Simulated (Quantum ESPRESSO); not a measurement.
**Bands by layer and vacuum level of monolayer Bi2Te3, strain -1 %**

Wanted: the bands by layer, the work function or ionisation potential, and valence spectra of monolayer Bi2Te3, strain -1 %. Spin–orbit coupling is left out of the bands unless a step names it.

Main program and level: Quantum ESPRESSO 7.5; DFT, PBEsol, plane waves, norm-conserving PseudoDojo pseudopotentials, scalar-relativistic.

### 1. The structure

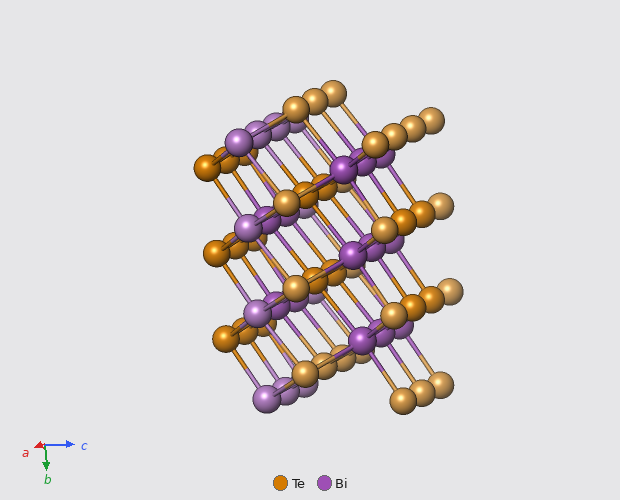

Start, viewed from the side, with the c axis across the page; tellurium orange, bismuth purple. 2×2×1 cells are drawn. Some periodic images of atoms are drawn too.

The cell holds 5 atoms: 3 Te and 2 Bi. Its edges and angles: a = 4.342 Å, b = 4.342 Å, c = 22.553 Å, α = 90.0°, β = 90.0°, γ = 120.0°. It derives from Bi2Te3. How the cell was made: sheets cut from a layered crystal; 1 sheet; biaxial strain (%): -1. Regions: L1, 1 atom (1 Te); L2, 1 atom (1 Bi); L3, 1 atom (1 Te); rest, 2 atoms (1 Bi and 1 Te). Vacuum lies along c.

### 2. Relaxation

Levels and vacuum steps follow bond lengths, so the atoms are relaxed first. A dispersion term is on.

Contents of relax.in:

```
&control
  calculation = 'relax'
  prefix = 'pes'
  outdir = './tmp'
  pseudo_dir = './pp'
  tprnfor = .true.
  nstep = 45
  forc_conv_thr = 0.00117
/
&system
  ibrav = 0
  nat = 5
  ntyp = 2
  ecutwfc = 80.0
  ecutrho = 320.0
  occupations = 'smearing'
  nbnd = 47
  smearing = 'fd'
  degauss = 0.00147
  vdw_corr = 'dft-d3'
  dftd3_version = 4
/
&electrons
  conv_thr = 3e-08
  mixing_beta = 0.3
  electron_maxstep = 120
  mixing_mode = 'local-TF'
/
&ions
/
ATOMIC_SPECIES
Te 127.6000 Te.upf
Bi 208.9804 Bi.upf
CELL_PARAMETERS angstrom
 4.342140000 0.000000000 0.000000000
 -2.171070000 3.760403547 0.000000000
 0.000000000 0.000000000 22.553090333
ATOMIC_POSITIONS crystal
Te 0.333333333 0.666666667 0.667451339
Bi 0.000000000 0.000000000 0.590148769
Te 0.666666667 0.333333333 0.500000000
Bi 0.333333333 0.666666667 0.409851231
Te 0.000000000 0.000000000 0.332548661
K_POINTS automatic
6 6 1 0 0 0
```

Command:

```sh
> OMP_NUM_THREADS=1 mpirun -n 4 pw.x -nk 4 -in relax.in > relax.out
```

Output:

```text
Program PWSCF v.7.5 starts

     This program is part of the open-source Quantum ESPRESSO suite
     for quantum simulation of materials; please cite
         "P. Giannozzi et al., J. Phys.:Condens. Matter 21 395502 (2009);
         "P. Giannozzi et al., J. Phys.:Condens. Matter 29 465901 (2017);
         "P. Giannozzi et al., J. Chem. Phys. 152 154105 (2020);
          URL
     in publications or presentations arising from this work. More details at

     Parallel version (MPI & OpenMP), running on       4 processor cores
     Number of MPI processes:                 4
     Threads/MPI process:                     1

     MPI processes distributed on     1 nodes
     136143 MiB available memory on the printing compute node when the environment starts

     Current dimensions of program PWSCF are:
     Max number of different atomic species (ntypx) = 10
     Max number of k-points (npk) =  40000
     Max angular momentum in pseudopotentials (lmaxx) =  4
     Message from routine setup:
     using ibrav=0 with symmetry is DISCOURAGED, use correct ibrav instead

     K-points division:     npool     =       4
     Subspace diagonalization in iterative solution of the eigenvalue problem:
     a serial algorithm will be used

     G-vector sticks info
     --------------------
     sticks:   dense  smooth     PW     G-vecs:    dense   smooth      PW
     Sum        1495    1495    421               240405   240405   35541

     Using Slab Decomposition

     bravais-lattice index     =            0
     lattice parameter (alat)  =       8.2055  a.u.
     unit-cell volume          =    2485.0832 (a.u.)^3
     number of atoms/cell      =            5
     number of atomic types    =            2
     number of electrons       =        78.00
     number of Kohn-Sham states=           47
     kinetic-energy cutoff     =      80.0000  Ry
     charge density cutoff     =     320.0000  Ry
     scf convergence threshold =      3.0E-08
     mixing beta               =       0.3000
     number of iterations used =            8  local-TF  mixing
     energy convergence thresh.=      1.0E-04
     force convergence thresh. =      1.2E-03
     Exchange-correlation= PBESOL
                           (   1   4  10   8   0   0   0)
     nstep                     =           45

     celldm(1)=   8.205455  celldm(2)=   0.000000  celldm(3)=   0.000000
     celldm(4)=   0.000000  celldm(5)=   0.000000  celldm(6)=   0.000000

     crystal axes: (cart. coord. in units of alat)
               a(1) = (   1.000000   0.000000   0.000000 )
               a(2) = (  -0.500000   0.866025   0.000000 )
               a(3) = (   0.000000   0.000000   5.194003 )

     reciprocal axes: (cart. coord. in units 2 pi/alat)
               b(1) = (  1.000000  0.577350 -0.000000 )
               b(2) = (  0.000000  1.154701  0.000000 )
               b(3) = (  0.000000 -0.000000  0.192530 )

     PseudoPot. # 1 for Te read from file:
     ./pp/Te.upf
     Pseudo is Norm-conserving + core correction, Zval = 16.0
     Generated using ONCVPSP code by D. R. Hamann
     Using radial grid of 1294 points,  6 beta functions with:
                l(1) =   0
                l(2) =   0
                l(3) =   1
                l(4) =   1
                l(5) =   2
                l(6) =   2

     PseudoPot. # 2 for Bi read from file:
     ./pp/Bi.upf
     Pseudo is Norm-conserving + core correction, Zval = 15.0
     Generated using ONCVPSP code by D. R. Hamann
     Using radial grid of 1472 points,  6 beta functions with:
                l(1) =   0
                l(2) =   0
                l(3) =   1
                l(4) =   1
                l(5) =   2
                l(6) =   2

     atomic species   valence    mass     pseudopotential
     Te               16.00   127.60000     Te( 1.00)
     Bi               15.00   208.98040     Bi( 1.00)

     12 Sym. Ops., with inversion, found ( 6 have fractional translation)

   Cartesian axes

     site n.     atom                  positions (alat units)
         1        Te     tau(   1) = (  -0.0000000   0.5773503   3.4667446  )
         2        Bi     tau(   2) = (   0.0000000   0.0000000   3.0652348  )
         3        Te     tau(   3) = (   0.5000000   0.2886751   2.5970017  )
         4        Bi     tau(   4) = (  -0.0000000   0.5773503   2.1287687  )
         5        Te     tau(   5) = (   0.0000000   0.0000000   1.7272589  )

     --------------------------------------------
     DFT-D3 Dispersion Correction (3-body terms):
     --------------------------------------------
       Reference C6 values for interpolation:

         atom   Coordination number   C6
         Te         0.000           851.07
         Te         0.981           850.20
         Te         1.964           837.16
         Bi         0.000          1235.06
         Bi         0.982          1188.09
         Bi         1.966          1132.10
         Bi         2.950          1067.76

       Values used:

         atom   Coordination number  R0_AB[au]  C6      C8
         Te         2.846            3.676    837.16  84978.08
         Bi         5.432            3.890   1067.76 147315.96
         Te         4.740            3.676    837.16  84978.05
         Bi         5.432            3.890   1067.76 147315.96
         Te         2.846            3.676    837.16  84978.08

         Molecular C6 ( Ry / a.u.^6 ) =     23149.02

     number of k points=     7  Fermi-Dirac smearing, width (Ry)=  0.0015
                       cart. coord. in units 2pi/alat
        k(    1) = (   0.0000000   0.0000000   0.0000000), wk =   0.0555556
        k(    2) = (   0.0000000   0.1924501   0.0000000), wk =   0.3333333
        k(    3) = (   0.0000000   0.3849002   0.0000000), wk =   0.3333333
        k(    4) = (   0.0000000  -0.5773503   0.0000000), wk =   0.1666667
        k(    5) = (   0.1666667   0.2886751   0.0000000), wk =   0.3333333
        k(    6) = (   0.1666667   0.4811252   0.0000000), wk =   0.6666667
        k(    7) = (   0.3333333   0.5773503   0.0000000), wk =   0.1111111

     Dense  grid:   240405 G-vectors     FFT dimensions: (  48,  48, 243)

     Estimated max dynamical RAM per process >     357.77 MB

     Estimated total dynamical RAM >       1.23 GB

     Initial potential from superposition of free atoms

     starting charge      77.9979, renormalised to      78.0000

     negative rho (up, down):  4.803E-05 0.000E+00
     Starting wfcs are   45 randomized atomic wfcs +    2 random wfcs

     total cpu time spent up to now is        4.9 secs

     per-process dynamical memory:   210.9 Mb

[...]
atom    5 type  1   force =     0.00000000    0.00000000   -0.00173763

     Total force =     0.003734     Total SCF correction =     0.000030
     Energy error            =      9.1E-05 Ry
     Gradient error          =      2.0E-03 Ry/Bohr

     number of scf cycles    =   9
     number of bfgs steps    =   8

     energy             old  =    -955.9776532731 Ry
     energy             new  =    -955.9777440323 Ry

     CASE: energy            _new < energy            _old

     new trust radius        =       0.0062197000 bohr
     new conv_thr            =       0.0000000003 Ry

ATOMIC_POSITIONS (crystal)
[...]
Te               0.6666666670        0.3333333330        0.5000000000
Bi               0.3333333330        0.6666666670        0.4116792417
Te               0.0000000000        0.0000000000        0.3357988409

     XML data file
     NEW-OLD atomic charge density approx. for the potential

     negative rho (up, down):  7.274E-07 0.000E+00

[...]
per-process dynamical memory:   236.5 Mb

     Self-consistent Calculation

     iteration #  1     ecut=    80.00 Ry     beta= 0.30
[...]
Threshold (ethr) on eigenvalues was too large:
     Diagonalizing with lowered threshold

     Davidson diagonalization with overlap
     ethr =  2.83E-08,  avg # of iterations =  2.4

     negative rho (up, down):  5.135E-07 0.000E+00

     total cpu time spent up to now is     1000.0 secs

     total energy              =    -955.97776815 Ry
     estimated scf accuracy    <       0.00002049 Ry

     iteration #  2     ecut=    80.00 Ry     beta= 0.30
     Davidson diagonalization with overlap
     ethr =  2.63E-08,  avg # of iterations =  1.0

     negative rho (up, down):  5.278E-07 0.000E+00

     total cpu time spent up to now is     1010.4 secs

     total energy              =    -955.97776586 Ry
     estimated scf accuracy    <       0.00001055 Ry

     iteration #  3     ecut=    80.00 Ry     beta= 0.30
     Davidson diagonalization with overlap
     ethr =  1.35E-08,  avg # of iterations =  2.0

     negative rho (up, down):  6.047E-07 0.000E+00

     total cpu time spent up to now is     1020.4 secs

     total energy              =    -955.97776693 Ry
     estimated scf accuracy    <       0.00000027 Ry

     iteration #  4     ecut=    80.00 Ry     beta= 0.30
     Davidson diagonalization with overlap
     ethr =  3.47E-10,  avg # of iterations =  2.9

     negative rho (up, down):  6.291E-07 0.000E+00

     total cpu time spent up to now is     1031.1 secs

     total energy              =    -955.97776694 Ry
     estimated scf accuracy    <       0.00000007 Ry

     iteration #  5     ecut=    80.00 Ry     beta= 0.30
     Davidson diagonalization with overlap
     ethr =  9.43E-11,  avg # of iterations =  2.0

     negative rho (up, down):  3.547E-07 0.000E+00

     total cpu time spent up to now is     1041.7 secs

     total energy              =    -955.97776694 Ry
     estimated scf accuracy    <       0.00000002 Ry

     iteration #  6     ecut=    80.00 Ry     beta= 0.30
     Davidson diagonalization with overlap
     ethr =  3.03E-11,  avg # of iterations =  1.6

     negative rho (up, down):  2.251E-07 0.000E+00

     total cpu time spent up to now is     1052.2 secs

     total energy              =    -955.97776695 Ry
     estimated scf accuracy    <          4.2E-09 Ry

     iteration #  7     ecut=    80.00 Ry     beta= 0.30
     Davidson diagonalization with overlap
     ethr =  5.38E-12,  avg # of iterations =  2.0

     total cpu time spent up to now is     1063.1 secs

     total energy              =    -955.97776695 Ry
     estimated scf accuracy    <          1.2E-09 Ry

     iteration #  8     ecut=    80.00 Ry     beta= 0.30
     Davidson diagonalization with overlap
     ethr =  1.53E-12,  avg # of iterations =  2.3

     total cpu time spent up to now is     1070.5 secs

     End of self-consistent calculation

          k = 0.0000 0.0000 0.0000 ( 30007 PWs)   bands (ev):

[...]
2.6586   2.6586   3.4811   3.7100   3.7100   6.0056   6.1931

          k = 0.0000 0.1925 0.0000 ( 30074 PWs)   bands (ev):

[...]
3.0362   3.1612   3.8790   4.1307   4.5751   5.9667   6.3753

          k = 0.0000 0.3849 0.0000 ( 30058 PWs)   bands (ev):

[...]
3.3586   3.5423   4.4207   4.8295   5.1034   5.6325   6.8429

          k = 0.0000-0.5774 0.0000 ( 30052 PWs)   bands (ev):

[...]
3.3863   3.4186   4.5232   4.7988   5.0842   5.7720   6.9084

          k = 0.1667 0.2887 0.0000 ( 30010 PWs)   bands (ev):

[...]
3.4049   3.4196   4.1943   5.1369   5.1934   6.0878   6.1624

          k = 0.1667 0.4811 0.0000 ( 30022 PWs)   bands (ev):

[...]
-21.4622 -21.4519 -21.4483 -21.4435 -21.4414 -21.4356 -21.4343 -21.4317
   -21.4300 -10.2020  -9.8637  -9.0898  -8.5465  -8.2676  -3.2439  -2.4874
    -2.0440  -1.8334  -1.2185  -0.8091   0.1189   0.5016   0.8281   2.9789
     3.4492   3.6222   4.7070   5.3437   5.5767   5.7768   7.0437

          k = 0.3333 0.5774 0.0000 ( 29898 PWs)   bands (ev):

   -34.8667 -34.8620 -34.8620 -34.8613 -34.8613 -34.8611 -34.8611 -34.8465
   -34.8465 -34.8465 -34.8465 -34.8381 -34.8381 -34.8293 -34.8293 -21.4596
   -21.4596 -21.4577 -21.4515 -21.4383 -21.4380 -21.4380 -21.4370 -21.4315
   -21.4315  -9.4179  -9.4179  -9.1477  -8.9665  -8.9665  -3.1313  -2.6845
    -2.6845  -1.9834  -1.2285  -1.2285  -0.0745   0.6904   0.6904   3.1031
     3.7491   3.7491   5.1169   5.7249   5.7249   7.4961   7.4961

     the Fermi energy is     1.5154 ev

!    total energy              =    -955.97776695 Ry
     estimated scf accuracy    <          1.2E-10 Ry
     smearing contrib. (-TS)   =      -0.00000000 Ry
     internal energy E=F+TS    =    -955.97776695 Ry

     The total energy is F=E-TS. E is the sum of the following terms:
     one-electron contribution =   -3551.26315532 Ry
     hartree contribution      =    1787.49789001 Ry
     xc contribution           =    -232.14775023 Ry
     ewald contribution        =    1040.05609161 Ry
     DFT-D3 Dispersion         =      -0.12084302 Ry

     convergence has been achieved in   8 iterations

     Forces acting on atoms (cartesian axes, Ry/au):

     atom    1 type  1   force =     0.00000000    0.00000000    0.00051109
     atom    2 type  2   force =    -0.00000000    0.00000000   -0.00034677
     atom    3 type  1   force =     0.00000000    0.00000000    0.00000000
     atom    4 type  2   force =     0.00000000    0.00000000    0.00034677
     atom    5 type  1   force =     0.00000000   -0.00000000   -0.00051109

     Total force =     0.000873     Total SCF correction =     0.000049
     Energy error            =      2.3E-05 Ry
     Gradient error          =      5.1E-04 Ry/Bohr

     bfgs converged in  10 scf cycles and   9 bfgs steps
     (criteria: energy <  1.0E-04 Ry, force <  1.2E-03 Ry/Bohr)

     End of BFGS Geometry Optimization

     Final energy             =    -955.9777669500 Ry

     File ./tmp/pes.bfgs deleted, as requested
Begin final coordinates

ATOMIC_POSITIONS (crystal)
Te               0.3333333330        0.6666666670        0.6642011591
Bi               0.0000000000        0.0000000000        0.5883207583
Te               0.6666666670        0.3333333330        0.5000000000
Bi               0.3333333330        0.6666666670        0.4116792417
Te               0.0000000000        0.0000000000        0.3357988409
End final coordinates

     XML data file, charge density, pseudopotentials, collected wavefunctions

     Called by init_run:

     Called by electrons:

     Called by c_bands:

     Called by *egterg:

     Called by h_psi:
                                        0.00s GPU  (     653 calls)

     General routines

     Parallel routines

=------------------------------------------------------------------------------=
   JOB DONE.
=------------------------------------------------------------------------------=
```

The job ended after 18 min (4 MPI ranks of Intel Xeon at 2.70GHz, shared host; 71 min of CPU time).

Step by step:

```csv
step,energy less that of the first step (eV),largest force (eV/Å)
1,0.0000,0.2048
2,-0.0016,0.1758
3,-0.0031,0.1484
4,-0.0050,0.1099
5,-0.0071,0.0999
6,-0.0093,0.1386
7,-0.0107,0.1483
8,-0.0120,0.1212
9,-0.0132,0.0511
10,-0.0135,0.0131
```

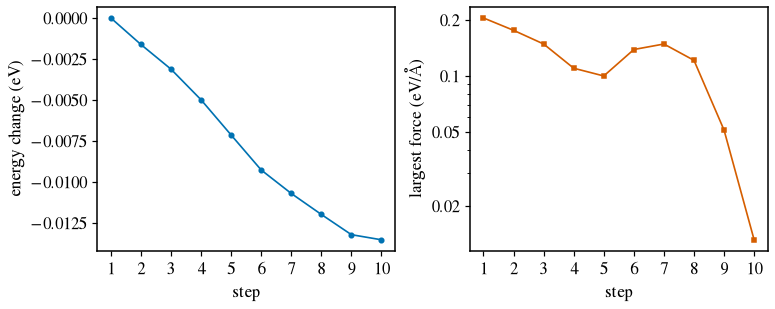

Energy and largest force along the relaxation.

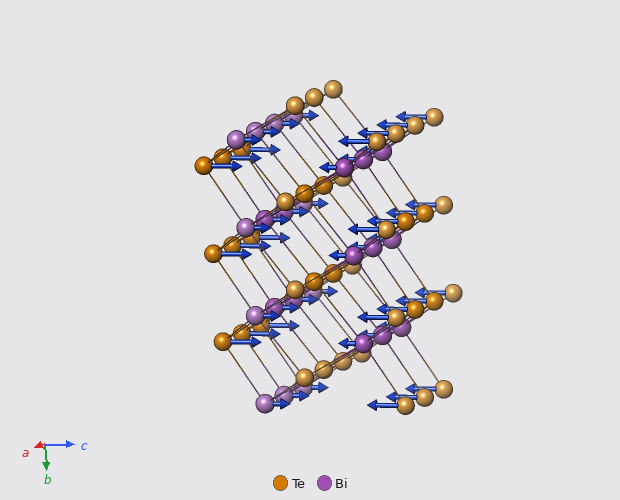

Displacements in the relaxation, exaggerated; the longest in the cell stands for 0.07 Å. 2×2×1 cells are drawn. Some periodic images of atoms are drawn too.

The atoms that moved most (Å):

```csv
atom,dx,dy,dz,length
Te1,0.000,0.000,-0.073,0.073
Te5,0.000,0.000,0.073,0.073
Bi4,0.000,0.000,0.041,0.041
Bi2,0.000,0.000,-0.041,0.041
```

The relaxed structure:

```cif
data_structure
_symmetry_space_group_name_H-M 'P 1'
_symmetry_Int_Tables_number 1
_cell_length_a 4.3421
_cell_length_b 4.3421
_cell_length_c 22.5531
_cell_angle_alpha 90.000
_cell_angle_beta 90.000
_cell_angle_gamma 120.000
_cell_volume 368.25
loop_
_atom_site_label
_atom_site_type_symbol
_atom_site_fract_x
_atom_site_fract_y
_atom_site_fract_z
_atom_site_occupancy
Te1 Te 0.33333 0.66667 0.66420 1
Bi2 Bi 0.00000 0.00000 0.58832 1
Te3 Te 0.66667 0.33333 0.50000 1
Bi4 Bi 0.33333 0.66667 0.41168 1
Te5 Te 0.00000 0.00000 0.33580 1
```

Numbers from this step:

```
free energy       : -13006.7401 eV
Fermi energy      : 1.515 eV
gap on the k-mesh : 0.9610 eV
```

The relaxation ends 2.7 meV an atom lower, with a largest force of 0.013 eV/Å.

(Continued in part 2 of 3.)

[Logs are printed without paths, hosts, clocks, repeated set-up lines and the standing remarks that a program may print on its own settings, such as how far it seeks lower states.]

[Hosts, paths, dates, database ids (printed as entryN), source tags and the programs' standing remarks are cut or masked in the printed files.]

[Maps of the electrostatic potential energy from the unnamed code leave out the sawtooth potential of an applied field or a dipole correction, so their vacuum need not be flat; work functions include it.]
